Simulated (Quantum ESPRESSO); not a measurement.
**SnO2 (Cassiterite): the gap against the share of exact exchange**

Aim: the gap of SnO2 (Cassiterite) for a series of mixing parameters, and the slope.

Method: DFT PBE, scalar-relativistic, plane waves, PseudoDojo norm-conserving pseudopotentials, table sr-pbe-0.4.1-standard, in the first sound run; inputs show where later runs differ, in Quantum ESPRESSO 7.5.

**1. Set-up**

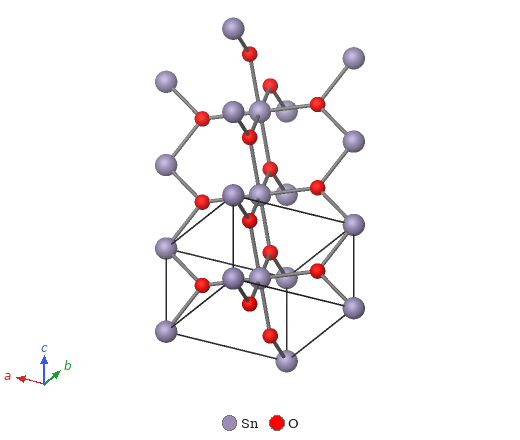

The cell as given, from a free direction (tin purple, oxygen red). 1×1×3 cells are drawn. Some periodic images of atoms are drawn too.

**2. Ground state**

The semilocal ground state, on a finer mesh, as the point of departure.

scf.in

```
 &control
    calculation='scf',
    prefix='x',
    outdir='./tmp',
    pseudo_dir='./pseudo',
    tprnfor=.true.,
    tstress=.true.,
 /
 &system
    ibrav=0,
    nat=6,
    ntyp=2,
    ecutwfc=84.0,
    occupations='fixed',
    nbnd=28,
 /
 &electrons
    conv_thr=1.0d-12,
    mixing_beta=0.7,
    electron_maxstep=100,
 /
ATOMIC_SPECIES
 Sn    118.7100  Sn.upf
 O      15.9990  O.upf
CELL_PARAMETERS angstrom
     4.738000000    0.000000000    0.000000000
     0.000000000    4.738000000    0.000000000
     0.000000000    0.000000000    3.186500000
ATOMIC_POSITIONS crystal
 Sn     0.000000000   0.000000000   0.000000000
 Sn     0.500000000   0.500000000   0.500000000
 O      0.307100000   0.307100000   0.000000000
 O      0.192900000   0.807100000   0.500000000
 O      0.692900000   0.692900000   0.000000000
 O      0.807100000   0.192900000   0.500000000
K_POINTS automatic
 6 6 8 0 0 0
```

Started as:

```console
OMP_NUM_THREADS=1 mpirun -n 4 pw.x -nk 4 -in scf.in > scf.out
```

The log of the run:

```text
Program PWSCF v.7.5

     This program is part of the open-source Quantum ESPRESSO suite
     for quantum simulation of materials; please cite
         "P. Giannozzi et al., J. Phys.:Condens. Matter 21 395502 (2009);
         "P. Giannozzi et al., J. Phys.:Condens. Matter 29 465901 (2017);
         "P. Giannozzi et al., J. Chem. Phys. 152 154105 (2020);
     in publications or presentations arising from this work. More details at

     Message from routine setup:
     using ibrav=0 with symmetry is DISCOURAGED, use correct ibrav instead

     G-vector sticks info
     --------------------
     sticks:   dense  smooth     PW     G-vecs:    dense   smooth      PW
     Sum        2145    2145    621                50163    50163    7855

     Using Slab Decomposition

     bravais-lattice index     =            0
     lattice parameter (alat)  =       8.9535  a.u.
     unit-cell volume          =     482.7259 (a.u.)^3
     number of atoms/cell      =            6
     number of atomic types    =            2
     number of electrons       =        52.00
     number of Kohn-Sham states=           28
     kinetic-energy cutoff     =      84.0000  Ry
     charge density cutoff     =     336.0000  Ry
     scf convergence threshold =      1.0E-12
     mixing beta               =       0.7000
     number of iterations used =            8  plain     mixing
     Exchange-correlation= PBE
                           (   1   4   3   4   0   0   0)

     celldm(1)=   8.953522  celldm(2)=   0.000000  celldm(3)=   0.000000
     celldm(4)=   0.000000  celldm(5)=   0.000000  celldm(6)=   0.000000

     crystal axes: (cart. coord. in units of alat)
               a(1) = (   1.000000   0.000000   0.000000 )
               a(2) = (   0.000000   1.000000   0.000000 )
               a(3) = (   0.000000   0.000000   0.672541 )

     reciprocal axes: (cart. coord. in units 2 pi/alat)
               b(1) = (  1.000000  0.000000  0.000000 )
               b(2) = (  0.000000  1.000000  0.000000 )
               b(3) = (  0.000000  0.000000  1.486898 )

     PseudoPot. # 1 for Sn read from file:
     ./pseudo/Sn.upf
     Pseudo is Norm-conserving + core correction, Zval = 14.0
     Using radial grid of 1628 points,  6 beta functions with:
                l(1) =   0
                l(2) =   0
                l(3) =   1
                l(4) =   1
                l(5) =   2
                l(6) =   2

     PseudoPot. # 2 for O  read from file:
     ./pseudo/O.upf
     Pseudo is Norm-conserving + core correction, Zval =  6.0
     Using radial grid of  936 points,  5 beta functions with:
                l(1) =   0
                l(2) =   0
                l(3) =   1
                l(4) =   1
                l(5) =   2

     atomic species   valence    mass     pseudopotential
     Sn               14.00   118.71000     Sn( 1.00)
     O                 6.00    15.99900     O ( 1.00)

     16 Sym. Ops., with inversion, found ( 8 have fractional translation)

   Cartesian axes

     site n.     atom                  positions (alat units)
         1        Sn     tau(   1) = (   0.0000000   0.0000000   0.0000000  )
         2        Sn     tau(   2) = (   0.5000000   0.5000000   0.3362706  )
         3        O      tau(   3) = (   0.3071000   0.3071000   0.0000000  )
         4        O      tau(   4) = (   0.1929000   0.8071000   0.3362706  )
         5        O      tau(   5) = (   0.6929000   0.6929000   0.0000000  )
         6        O      tau(   6) = (   0.8071000   0.1929000   0.3362706  )

     number of k points=    50
                       cart. coord. in units 2pi/alat
        k(    1) = (   0.0000000   0.0000000   0.0000000), wk =   0.0069444
        k(    2) = (   0.0000000   0.0000000   0.1858622), wk =   0.0138889
        k(    3) = (   0.0000000   0.0000000   0.3717245), wk =   0.0138889
        k(    4) = (   0.0000000   0.0000000   0.5575867), wk =   0.0138889
        k(    5) = (   0.0000000   0.0000000  -0.7434489), wk =   0.0069444
        k(    6) = (   0.0000000   0.1666667   0.0000000), wk =   0.0277778
        k(    7) = (   0.0000000   0.1666667   0.1858622), wk =   0.0555556
        k(    8) = (   0.0000000   0.1666667   0.3717245), wk =   0.0555556
        k(    9) = (   0.0000000   0.1666667   0.5575867), wk =   0.0555556
        k(   10) = (   0.0000000   0.1666667  -0.7434489), wk =   0.0277778
        k(   11) = (   0.0000000   0.3333333   0.0000000), wk =   0.0277778
        k(   12) = (   0.0000000   0.3333333   0.1858622), wk =   0.0555556
        k(   13) = (   0.0000000   0.3333333   0.3717245), wk =   0.0555556
        k(   14) = (   0.0000000   0.3333333   0.5575867), wk =   0.0555556
        k(   15) = (   0.0000000   0.3333333  -0.7434489), wk =   0.0277778
        k(   16) = (   0.0000000  -0.5000000   0.0000000), wk =   0.0138889
[...]
k(   43) = (   0.3333333  -0.5000000   0.3717245), wk =   0.0555556
        k(   44) = (   0.3333333  -0.5000000   0.5575867), wk =   0.0555556
        k(   45) = (   0.3333333  -0.5000000  -0.7434489), wk =   0.0277778
        k(   46) = (  -0.5000000  -0.5000000   0.0000000), wk =   0.0069444
        k(   47) = (  -0.5000000  -0.5000000   0.1858622), wk =   0.0138889
        k(   48) = (  -0.5000000  -0.5000000   0.3717245), wk =   0.0138889
        k(   49) = (  -0.5000000  -0.5000000   0.5575867), wk =   0.0138889
        k(   50) = (  -0.5000000  -0.5000000  -0.7434489), wk =   0.0069444

     Dense  grid:    50163 G-vectors     FFT dimensions: (  54,  54,  36)

     Initial potential from superposition of free atoms

     starting charge      51.9969, renormalised to      52.0000
     Starting wfcs are   34 randomized atomic wfcs

     per-process dynamical memory:    72.7 Mb

     Self-consistent Calculation

     iteration #  1     ecut=    84.00 Ry     beta= 0.70
     Davidson diagonalization with overlap
     ethr =  1.00E-02,  avg # of iterations =  2.0

     total energy              =    -446.83960185 Ry
     estimated scf accuracy    <       1.62316415 Ry

     iteration #  2     ecut=    84.00 Ry     beta= 0.70
     Davidson diagonalization with overlap
     ethr =  3.12E-03,  avg # of iterations =  2.2

     total energy              =    -447.34523224 Ry
     estimated scf accuracy    <       1.33900410 Ry

     iteration #  3     ecut=    84.00 Ry     beta= 0.70
     Davidson diagonalization with overlap
     ethr =  2.58E-03,  avg # of iterations =  2.0

     total energy              =    -447.57178987 Ry
     estimated scf accuracy    <       0.01000986 Ry

     iteration #  4     ecut=    84.00 Ry     beta= 0.70
[...]
5.8765   5.8765   6.7477   6.7963   7.7130   7.9664   7.9664   9.0679
     9.0679   9.6587  12.0112  16.2312

          k = 0.0000 0.0000 0.3717 (  6286 PWs)   bands (ev):

   -11.0957 -10.7702 -10.7702 -10.3760 -10.2381 -10.2376 -10.1608 -10.1479
   -10.1479 -10.0994  -8.7546  -6.4712  -6.4712  -5.9843   1.6725   5.1373
     5.5257   6.2173   6.2173   6.9506   6.9506   7.0979   7.2512   8.9601
     8.9601   9.2966  13.6151  16.7036

          k = 0.0000 0.0000 0.5576 (  6282 PWs)   bands (ev):

   -11.0209 -11.0209 -10.8429 -10.4378 -10.1844 -10.1844 -10.1472 -10.1397
   -10.1222 -10.1066  -8.1933  -6.6160  -5.9611  -5.9611   1.9032   3.6597
     5.6143   5.8596   5.8596   6.6188   6.9112   6.9112   7.5681   8.7147
     8.7147   8.7619  15.0021  16.6156

          k = 0.0000 0.0000-0.7434 (  6274 PWs)   bands (ev):

   -11.1138 -11.1138 -10.6095 -10.6095 -10.1992 -10.1992 -10.1203 -10.1203
   -10.0889 -10.0889  -7.4161  -7.4161  -5.7528  -5.7528   2.5490   2.5490
     5.5284   5.5284   6.0136   6.0136   7.1789   7.1789   8.1511   8.1511
     8.5350   8.5350  15.9875  15.9875

          k = 0.0000 0.1667 0.0000 (  6280 PWs)   bands (ev):

   -11.3290 -10.6750 -10.3384 -10.3157 -10.3156 -10.2542 -10.1769 -10.1013
[...]
9.0561   9.6495  11.7404  15.6862

          k = 0.0000 0.1667 0.1859 (  6273 PWs)   bands (ev):

[...]
9.0611   9.5768  12.4441  16.0490

          k = 0.0000 0.1667 0.3717 (  6262 PWs)   bands (ev):

[...]
8.9442   9.2971  13.8263  16.5934

          k = 0.0000 0.1667 0.5576 (  6259 PWs)   bands (ev):

[...]
8.7950   8.8238  15.1102  16.5860

          k = 0.0000 0.1667-0.7434 (  6268 PWs)   bands (ev):

[...]
8.5680   8.5680  16.0329  16.0329

          k = 0.0000 0.3333 0.0000 (  6256 PWs)   bands (ev):

[...]
9.0963   9.3523  12.9842  15.1455

          k = 0.0000 0.3333 0.1859 (  6257 PWs)   bands (ev):

[...]
9.0513   9.3345  13.4467  15.5032

          k = 0.0000 0.3333 0.3717 (  6275 PWs)   bands (ev):

[...]
8.8729   9.2163  14.4552  16.1530

          k = 0.0000 0.3333 0.5576 (  6287 PWs)   bands (ev):

[...]
8.8537   9.0350  15.4547  16.4282

          k = 0.0000 0.3333-0.7434 (  6286 PWs)   bands (ev):

[...]
8.8372   8.8372  16.1535  16.1535

          k = 0.0000-0.5000 0.0000 (  6250 PWs)   bands (ev):

[...]
9.1654   9.1654  14.2092  14.2092

          k = 0.0000-0.5000 0.1859 (  6266 PWs)   bands (ev):

[...]
k = 0.0000-0.5000 0.3717 (  6264 PWs)   bands (ev):

[...]
k = 0.0000-0.5000 0.5576 (  6280 PWs)   bands (ev):

[...]
k = 0.0000-0.5000-0.7434 (  6268 PWs)   bands (ev):

[...]
k = 0.1667 0.1667 0.0000 (  6277 PWs)   bands (ev):

[...]
k = 0.1667 0.1667 0.1859 (  6265 PWs)   bands (ev):

[...]
k = 0.1667 0.1667 0.3717 (  6262 PWs)   bands (ev):

[...]
k = 0.1667 0.1667 0.5576 (  6286 PWs)   bands (ev):

[...]
k = 0.1667 0.1667-0.7434 (  6280 PWs)   bands (ev):

[...]
k = 0.1667 0.3333 0.0000 (  6258 PWs)   bands (ev):

[...]
k = 0.1667 0.3333 0.1859 (  6271 PWs)   bands (ev):

[...]
k = 0.1667 0.3333 0.3717 (  6275 PWs)   bands (ev):

[...]
k = 0.1667 0.3333 0.5576 (  6277 PWs)   bands (ev):

[...]
k = 0.1667 0.3333-0.7434 (  6286 PWs)   bands (ev):

[...]
k = 0.1667-0.5000 0.0000 (  6292 PWs)   bands (ev):

[...]
k = 0.1667-0.5000 0.1859 (  6280 PWs)   bands (ev):

[...]
k = 0.1667-0.5000 0.3717 (  6272 PWs)   bands (ev):

[...]
k = 0.1667-0.5000 0.5576 (  6268 PWs)   bands (ev):

[...]
k = 0.1667-0.5000-0.7434 (  6272 PWs)   bands (ev):

[...]
k = 0.3333 0.3333 0.0000 (  6288 PWs)   bands (ev):

[...]
k = 0.3333 0.3333 0.1859 (  6289 PWs)   bands (ev):

[...]
k = 0.3333 0.3333 0.3717 (  6279 PWs)   bands (ev):

[...]
k = 0.3333 0.3333 0.5576 (  6290 PWs)   bands (ev):

[...]
k = 0.3333 0.3333-0.7434 (  6294 PWs)   bands (ev):

[...]
k = 0.3333-0.5000 0.0000 (  6302 PWs)   bands (ev):

[...]
k = 0.3333-0.5000 0.1859 (  6290 PWs)   bands (ev):

[...]
k = 0.3333-0.5000 0.3717 (  6272 PWs)   bands (ev):

[...]
9.0632   9.0632  15.0199  15.0199

          k = 0.3333-0.5000 0.5576 (  6274 PWs)   bands (ev):

[...]
8.9696   8.9696  15.0383  15.0383

          k = 0.3333-0.5000-0.7434 (  6288 PWs)   bands (ev):

[...]
8.8951   8.8951  14.9762  14.9762

          k =-0.5000-0.5000 0.0000 (  6268 PWs)   bands (ev):

[...]
8.8891   8.8891  14.5931  14.5931

          k =-0.5000-0.5000 0.1859 (  6320 PWs)   bands (ev):

[...]
8.9004   8.9004  14.7617  14.7617

          k =-0.5000-0.5000 0.3717 (  6280 PWs)   bands (ev):

[...]
-10.1230 -10.1230  -7.2772  -7.2772  -6.5735  -6.5735   2.9131   2.9131
     5.9466   5.9466   6.5689   6.5689   7.1291   7.1291   8.9280   8.9280
     8.9306   8.9306  14.9343  14.9343

          k =-0.5000-0.5000 0.5576 (  6280 PWs)   bands (ev):

   -11.0339 -11.0339 -10.6885 -10.6885 -10.1869 -10.1869 -10.1322 -10.1322
   -10.1165 -10.1165  -7.2477  -7.2477  -6.0492  -6.0492   2.0996   2.0996
     5.1057   5.1057   7.0005   7.0005   7.2881   7.2881   8.8983   8.8983
     8.9560   8.9560  14.8132  14.8132

          k =-0.5000-0.5000-0.7434 (  6312 PWs)   bands (ev):

   -11.1275 -11.1275 -10.6262 -10.6262 -10.2018 -10.2018 -10.1139 -10.1139
   -10.0832 -10.0832  -7.2338  -7.2338  -5.8342  -5.8342   1.7819   1.7819
     4.7609   4.7609   7.2471   7.2471   7.3446   7.3446   8.8265   8.8265
     8.9677   8.9677  14.7001  14.7001

     highest occupied, lowest unoccupied level (ev):     9.7861   11.0522

!    total energy              =    -447.57861899 Ry
     estimated scf accuracy    <          3.4E-13 Ry

     The total energy is the sum of the following terms:
     one-electron contribution =    -116.67706032 Ry
     hartree contribution      =      98.88104815 Ry
     xc contribution           =    -122.34867153 Ry
     ewald contribution        =    -307.43393528 Ry

     convergence has been achieved in  15 iterations

     Forces acting on atoms (cartesian axes, Ry/au):

     atom    1 type  1   force =     0.00000000    0.00000000    0.00000000
     atom    2 type  1   force =     0.00000000    0.00000000   -0.00000000
     atom    3 type  2   force =    -0.00777823   -0.00777823    0.00000000
     atom    4 type  2   force =     0.00777823   -0.00777823    0.00000000
     atom    5 type  2   force =     0.00777823    0.00777823    0.00000000
     atom    6 type  2   force =    -0.00777823    0.00777823    0.00000000

     Total force =     0.022000     Total SCF correction =     0.000000

     Computing stress (Cartesian axis) and pressure

          total   stress  (Ry/bohr**3)                   (kbar)     P=      123.67
   0.00075817   0.00000000   0.00000000          111.53        0.00        0.00
   0.00000000   0.00075817   0.00000000            0.00      111.53        0.00
   0.00000000   0.00000000   0.00100572            0.00        0.00      147.95

     Writing all to output data dir ./tmp/x.save/ :
     XML data file, charge density, pseudopotentials, collected wavefunctions

   JOB DONE.
```

Wall time 28 s (4 MPI ranks of Intel Xeon 6975P-C (Granite Rapids), shared host); peak memory 0.13 GiB.

This step gave:

```yaml
free_energy: -6089.6173 eV
energy_per_atom: -1014.9362 eV
volume_per_atom: 11.92 Å³
pressure: 12.37 GPa
gap_on_the_ground_state_mesh: 1.266 eV
```

Force by atom:

```tsv
atom	x (eV/Å)	y (eV/Å)	z (eV/Å)	size
Sn1	0.000	0.000	0.000	0.000
Sn2	0.000	0.000	0.000	0.000
O3	-0.200	-0.200	0.000	0.283
O4	0.200	-0.200	0.000	0.283
O5	0.200	0.200	0.000	0.283
O6	-0.200	0.200	0.000	0.283
```

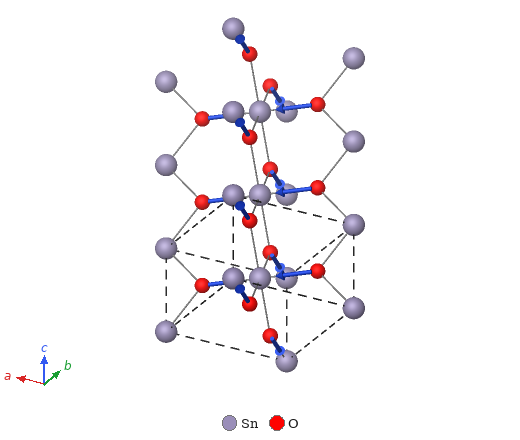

Force as arrows, the longest 0.283 eV/Å. 1×1×3 cells are drawn. Some periodic images of atoms are drawn too.

[end of part 1 of 3]

[Launcher and loader lines and one remark on files are left out of these logs.]

[Logs are printed without paths, hosts, clocks, repeated set-up lines and the standing remarks that a program may print on its own settings, such as how far it seeks lower states.]

[Hosts, paths, dates, database ids (printed as entryN), source tags and the programs' standing remarks are cut or masked in the printed files.]
